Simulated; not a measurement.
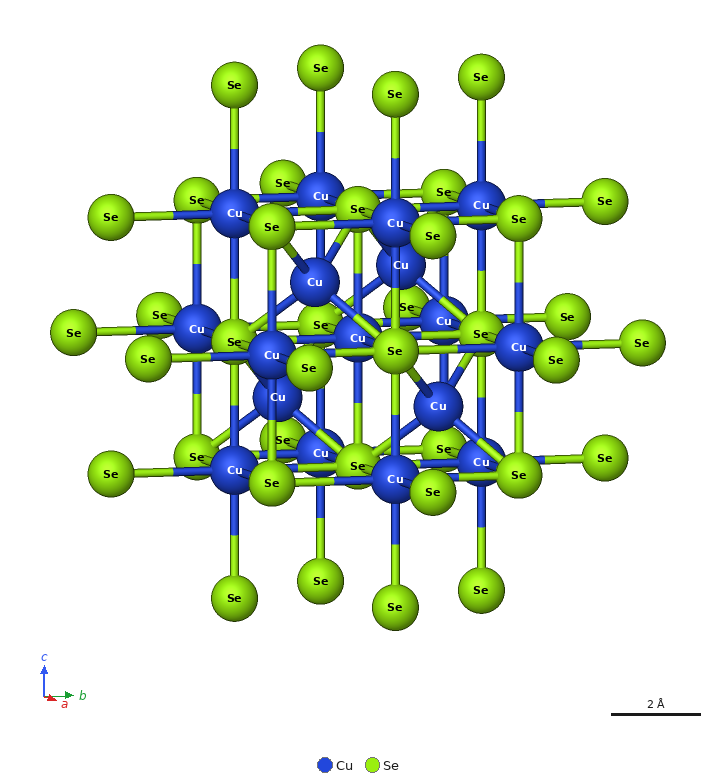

**Figure 1.** The structure as given in the input (ball-and-stick view of the cell 4 times as large as that of the calculation, set on its symmetry axes, seen slightly off an axis; bonded neighbours outside the cell are drawn too). An atom can appear more than once, as a periodic image.

# Single-point calculation, with input and output: Cu₂Se

Cu₂Se (3 atoms in the cell), computed with DFT, PBE, paw_fr, spin-orbit coupling, Ueff = 1 eV on Cu d.

The structure derives from an entry of the Crystallography Open Database.

### The program's output
```
Cu: projections on atomic orbitals take those of the free atom [Ne] 3s2 3p6 3d10 4s1, of charge +0.00 (hamiltonian.pseudopotentials.projection_atoms); the dataset's partial waves leave at most 2.0e-9 of an orbital's norm unspanned inside its sphere
Se: projections on atomic orbitals take those of the free atom [Ar] 3d10 4s2 4p4, of charge +0.00 (hamiltonian.pseudopotentials.projection_atoms); the dataset's partial waves leave at most 1.8e-9 of an orbital's norm unspanned inside its sphere
Engine: dft, aarch64-unknown-linux-gnu
Pseudopotentials: kind: paw_fr
Pseudopotential: Cu, paw_fr, valence charge 19, recommended cutoff 420 eV (normal), Cu.paw#standard-fr
Pseudopotential: Se, paw_fr, valence charge 16, recommended cutoff 420 eV (normal), Se.paw#standard-fr
Functional definition: PBE
  parameter kappa = 0.804
  parameter beta = 0.06672455060314922
  exchange = pbe_x(kappa = kappa, mu = beta*pi^2/3)
  correlation = pbe_c(beta = beta)
non-collinear run that drives no moment, with spin-orbit: no starting moment large enough to seed its density (crystal.atoms[].spin), no starting occupations that ask for one, no magnetisation constraint and no magnetic field, so the semilocal B_xc is pinned to zero
Crystal: 3 atoms, lattice volume = 49.794 Å³
Basis set: ecut = 420 eV, 941 PW (Γ), exchange–correlation on 60×60×60 points (8 copies of the dense FFT grid, shifted against one another)
Bands: 66, of which v1, the nominal top of the filled ones, is band 54 counted from 1 (53 counted from 0)
Symmetry: 24 space group operations + 24 with time reversal
Magnetic group: BNS 216.75 (UNI 1577), of the structure as read, at distance tolerance 3.7e-5 Å
k-points: 29 of 512 (time reversal used)
Projection manifold: j_resolved (fully-relativistic pseudo-atomic orbitals)
Non-local potential: Cu, projectors of the file, l = 0: 3, l = 1: 4, l = 2: 6, l = 3: 2
Non-local potential: Se, projectors of the file, l = 0: 2, l = 1: 4, l = 2: 6, l = 3: 2
PAW form: soft (Blöchl's): semilocal exchange-correlation on the pseudo side does not see the compensation charge
PAW one-centre angular grid: Cu, 590 points (default); XC on 64 Gauss nodes
PAW one-centre angular grid: Se, 590 points (default); XC on 96 Gauss nodes
Initial density: superposition of atomic densities (chi_scale 0.1, normalization cell, long waves kept (reshape's long-wave potential 0.00 eV rms))
Initial wavefunctions: pseudopotential atomic-orbital guess
Functional: x = pbe(κ = 0.804, μ = 0.2195149727645171), c = pbe(β = 0.06672455060314922)
iter 1 solved again at ethr=2.83e-3 eV; its pass at ethr=3.10e-3 eV (dr2=1.53e0 eV) is discarded
SCF iter   1: F=—  HF=-18720.472979 eV  |F-HF|=—  |Δ(HF+E_count)|=         —  Δρ=4.90e-2  dr2=1.60e0  dr2_m=0.00e0 (ungated)  ethr=2.83e-3  |M|=0.00e0 ∫|m|=0.00e0 μB  |m|>n=0.0e0 m-floor=0.0e0 τ_xc=0.0e0  β_m=0.30  ⟨swp⟩=1.8  Hψ=10942  notcnv=0
preconditioner: auto → Kerker (q_TF=auto, 2.765 Å⁻¹)  [metal: Δε(μ)=0.026 eV  Ē_g=9.860 eV  σ=0.050 eV  W_gap=0.29  n_scr=14 (ndim 8)  ℏωp=27.8 eV  f_vac=0.053  D(μ)=0.86/eV (n_scr^D=0)]
spin=Noncollinear: Kerker preconditioning applied to the charge; magnetization (m_x, m_y, m_z) channels mix plain (no charge-response kernel on spin).
SCF iter   2: F=—  HF=-18720.256611 eV  |F-HF|=—  |Δ(HF+E_count)|=   2.16e-1  Δρ=3.17e-2  dr2=7.36e-1  dr2_m=0.00e0 (ungated)  ethr=2.83e-3  |M|=0.00e0 ∫|m|=0.00e0 μB  |m|>n=0.0e0 m-floor=0.0e0 τ_xc=0.0e0  β_m=0.50  ⟨swp⟩=2.1  Hψ=2412  notcnv=0  defer=4
SCF iter   3: F=—  HF=-18720.112558 eV  |F-HF|=—  |Δ(HF+E_count)|=   1.44e-1  Δρ=2.61e-2  dr2=2.95e-1  dr2_m=0.00e0 (ungated)  ethr=1.36e-3  |M|=0.00e0 ∫|m|=0.00e0 μB  |m|>n=0.0e0 m-floor=0.0e0 τ_xc=0.0e0  β_m=0.47  ⟨swp⟩=2.0  Hψ=2823  notcnv=0  defer=140
SCF iter   4: F=—  HF=-18720.032562 eV  |F-HF|=—  |Δ(HF+E_count)|=   8.00e-2  Δρ=8.87e-3  dr2=2.20e-2  dr2_m=0.00e0 (ungated)  ethr=5.46e-4  |M|=0.00e0 ∫|m|=0.00e0 μB  |m|>n=0.0e0 m-floor=0.0e0 τ_xc=0.0e0  β_m=0.49  ⟨swp⟩=2.0  Hψ=2768  notcnv=0  defer=152
SCF iter   5: F=—  HF=-18720.027511 eV  |F-HF|=—  |Δ(HF+E_count)|=   5.05e-3  Δρ=5.46e-3  dr2=9.08e-3  dr2_m=0.00e0 (ungated)  ethr=4.08e-5  |M|=0.00e0 ∫|m|=0.00e0 μB  |m|>n=0.0e0 m-floor=0.0e0 τ_xc=0.0e0  β_m=0.52  ⟨swp⟩=2.0  Hψ=3063  notcnv=0  defer=154
SCF iter   6: F=—  HF=-18720.026355 eV  |F-HF|=—  |Δ(HF+E_count)|=   1.16e-3  Δρ=2.97e-3  dr2=2.97e-3  dr2_m=0.00e0 (ungated)  ethr=1.68e-5  |M|=0.00e0 ∫|m|=0.00e0 μB  |m|>n=0.0e0 m-floor=0.0e0 τ_xc=0.0e0  β_m=0.54  ⟨swp⟩=2.0  Hψ=2646  notcnv=0  defer=154
SCF iter   7: F=—  HF=-18720.026598 eV  |F-HF|=—  |Δ(HF+E_count)|=   2.43e-4  Δρ=1.67e-3  dr2=1.28e-3  dr2_m=0.00e0 (ungated)  ethr=5.49e-6  |M|=0.00e0 ∫|m|=0.00e0 μB  |m|>n=0.0e0 m-floor=0.0e0 τ_xc=0.0e0  β_m=0.77  ⟨swp⟩=2.0  Hψ=2259  notcnv=0  defer=154
SCF iter   8: F=—  HF=-18720.026756 eV  |F-HF|=—  |Δ(HF+E_count)|=   1.59e-4  Δρ=4.72e-4  dr2=1.57e-4  dr2_m=0.00e0 (ungated)  ethr=2.36e-6  |M|=0.00e0 ∫|m|=0.00e0 μB  |m|>n=0.0e0 m-floor=0.0e0 τ_xc=0.0e0  β_m=0.88  ⟨swp⟩=2.0  Hψ=2488  notcnv=0  defer=154
SCF iter   9: F=—  HF=-18720.026821 eV  |F-HF|=—  |Δ(HF+E_count)|=   6.44e-5  Δρ=1.79e-4  dr2=2.27e-5  dr2_m=0.00e0 (ungated)  ethr=2.91e-7  |M|=0.00e0 ∫|m|=0.00e0 μB  |m|>n=0.0e0 m-floor=0.0e0 τ_xc=0.0e0  β_m=0.94  ⟨swp⟩=2.0  Hψ=2492  notcnv=0  defer=154
SCF iter  10: F=—  HF=-18720.026837 eV  |F-HF|=—  |Δ(HF+E_count)|=   1.56e-5  Δρ=7.72e-5  dr2=2.62e-6  dr2_m=0.00e0 (ungated)  ethr=4.20e-8  |M|=0.00e0 ∫|m|=0.00e0 μB  |m|>n=0.0e0 m-floor=0.0e0 τ_xc=0.0e0  β_m=0.86  ⟨swp⟩=2.0  Hψ=2865  notcnv=0  defer=154
SCF iter  11: F=—  HF=-18720.026837 eV  |F-HF|=—  |Δ(HF+E_count)|=   5.31e-7  Δρ=2.55e-5  dr2=2.47e-7  dr2_m=0.00e0 (ungated)  ethr=4.86e-9  |M|=0.00e0 ∫|m|=0.00e0 μB  |m|>n=0.0e0 m-floor=0.0e0 τ_xc=0.0e0  β_m=0.81  ⟨swp⟩=2.0  Hψ=2865  notcnv=0  defer=154
SCF iter  12: F=-18720.026837 eV  HF=-18720.026837 eV  |F-HF|=1.89e-8  |Δ(HF+E_count)|=   9.87e-8  Δρ=8.21e-6  dr2=1.82e-8  dr2_m=0.00e0 (ungated)  ethr=1.85e-10  |M|=0.00e0 ∫|m|=0.00e0 μB  |m|>n=0.0e0 m-floor=0.0e0 τ_xc=0.0e0  ⟨swp⟩=5.0  Hψ=6485  notcnv=0
SCF 1 converged in 12 iterations: F = -18720.026837 eV  dr2 = 1.82e-8
  greatest PAW one-centre occupation: 1.000 electrons in one spin orbital (limit 2), on the Cu atom at site 1 (counted from 0), in its partial waves of l = 0
```

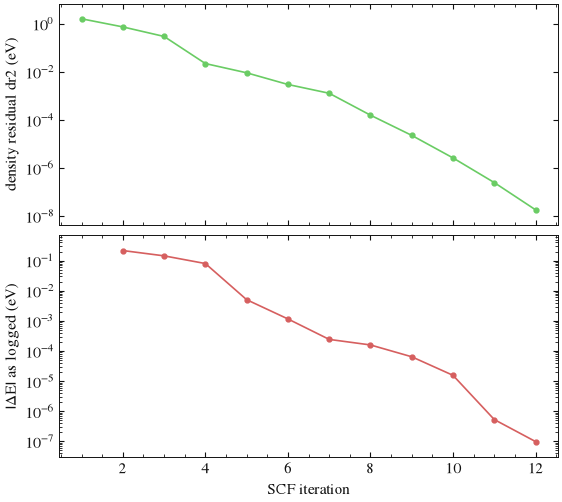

**Figure 2.** Convergence of the self-consistent field: density residual dr2 and size of the energy change against the SCF iteration. The residual falls at every step.

```
SCF converged after 12 iterations
Magnetization: |M| = 0.0000 μB,  M = (+0.0000, +0.0000, +0.0000) μB
Absolute magnetization: 0.0000 μB (∫|m|)
  site 0: m = (+0.0000, +0.0000, +0.0000) μB, |m| = 0.0000 μB  (R = 1.04 Å)
  site 1: m = (+0.0000, +0.0000, +0.0000) μB, |m| = 0.0000 μB  (R = 1.04 Å)
  site 2: m = (+0.0000, +0.0000, +0.0000) μB, |m| = 0.0000 μB  (R = 1.04 Å)
Free energy (F): -18720.026837 eV
Harris-Foulkes:  -18720.026837 eV  (|F-HF|=1.89e-8)
Internal energy: -18720.026246 eV  (E = F + TS)
E sigma→0 (E₀):  -18720.026542 eV
Entropy (-TS):   -0.000591 eV (-0.197 meV/atom)
Fermi energy:    12.040088 eV
--- Per-component energies (eV) ---
  E_band       = -1212.442370
  E_kinetic    = 718.622478
  E_local      = -11812.334092  (includes V_loc(G=0)·N_el)
  E_nonlocal   = 204.958827
  E_hartree    = 5365.289587
  E_xc         = -280.147057
  E_vxc        = -325.147088  (∫ρ·V_xc dr)
  E_hubbard    = 0.152441  (on-site DFT+U / exact-exchange correction)
  E_vhub       = -9.539274  (the Hubbard potential's part of the band-sum identity)
  E_paw        = -5256.737915  (= ΣΔE_a)
  E_vpaw       = -719.587428  (= ΣTr[D̂ρ^β])
  E_aug_tail   = -0.000074  (compensation charges beyond the density's cutoff)
  E_ewald      = -7659.830441
  E_smearing   = -0.000591  (= −TS)
  E_closure    = 0.000000  (closes the sum)
  Σ components = -18720.026837   (vs F -18720.026837, Δ=0.00e0)
--- Hubbard shell moments (per corrected site; Tr N, ν in electrons; μ in μ_B) ---
  shell 0: Tr N=9.7950  μ_S=(-0.0000, -0.0000, +0.0000)  μ_L=(+0.0000, +0.0000, -0.0000)  μ=(+0.0000, -0.0000, +0.0000)  ν=0.0032 (axis n/a)
  shell 1: Tr N=9.8933  μ_S=(+0.0000, -0.0000, -0.0000)  μ_L=(+0.0000, -0.0000, +0.0000)  μ=(+0.0000, -0.0000, -0.0000)  ν=0.0017 (axis n/a)
--- Forces (eV/Å), atoms counted from 1 ---
  atom   1  Cu    -0.00000000     0.00000000     0.00000000
  atom   2  Cu     0.00000000    -0.00000000    -0.00000000
  atom   3  Se    -0.00000000     0.00000000    -0.00000000
  max |Σ_I F_I| component: 7.40e-17 eV/Å
--- Stress (GPa, compression-positive) ---
       -1.338574       0.000000      -0.000000
       -0.000000      -1.338574       0.000000
       -0.000000       0.000000      -1.338574
  P = ⅓ Tr σ = -1.3386 GPa (-13.386 kbar)
Occupation matrices written to [file]
```

The run was set up as follows.

### Input
```yaml
crystal:
  lattice:
    - [0.0, 2.9200004691, 2.9200004691]
    - [2.9200004691, 0.0, 2.9200004691]
    - [2.9200004691, 2.9200004691, 0.0]
  atoms:
    - { symbol: Cu, position: [0.75, 0.75, 0.75] }
    - { symbol: Cu, position: [0.5, 0.5, 0.5] }
    - { symbol: Se, position: [0.0, 0.0, 0.0] }
basis:
  ecutwfc: 420
  ecutrho_ratio: 4
kpoints:
  mp_grid: { grid: [8, 8, 8] }
hamiltonian:
  xc: pbe
  hubbard: { sites: [{ species: Cu, l: d, u_eff: 1.0 }], double_counting: fll }
  pseudopotentials: { kind: paw_fr }
scf:
  occupations: { method: gaussian, width: 0.05 }
output:
  forces: true
  stress: true
magnetization:
  noncollinear: true
  spin_orbit: true
```

Command:
```bash
dft run input.yaml --threads 4 --pin off --max-ram 8192MiB --backend cpu --events-out ev --progress --plain --runs-dir out
```

### Results in brief

- outcome: converged
- space group (tolerance 0.01 Å): F-43m (216)
- electrons treated: 54
- free energy: −18720.0268 eV
- Fermi energy: 12.040 eV
- net moment of the cell: 0.00 μB
- integrated absolute moment: 0.00 μB
- pressure: −1.34 GPa
- largest force (length of the vector): under 0.001 eV/Å
- hardware: 4 threads of Arm Neoverse V1, 24 GiB of memory available, shared host
- wall time: 11 s (CPU time 41 s)
- peak memory: 0.79 GiB

### Notes

Settings chosen away from the usual ones: hamiltonian.hubbard = {"sites": [{"species": "Cu", "l": "d", "u_eff": 1.0}], "double_counting": "fll"}, hamiltonian.pseudopotentials = {"kind": "paw_fr"}, magnetization = {"noncollinear": true, "spin_orbit": true}.
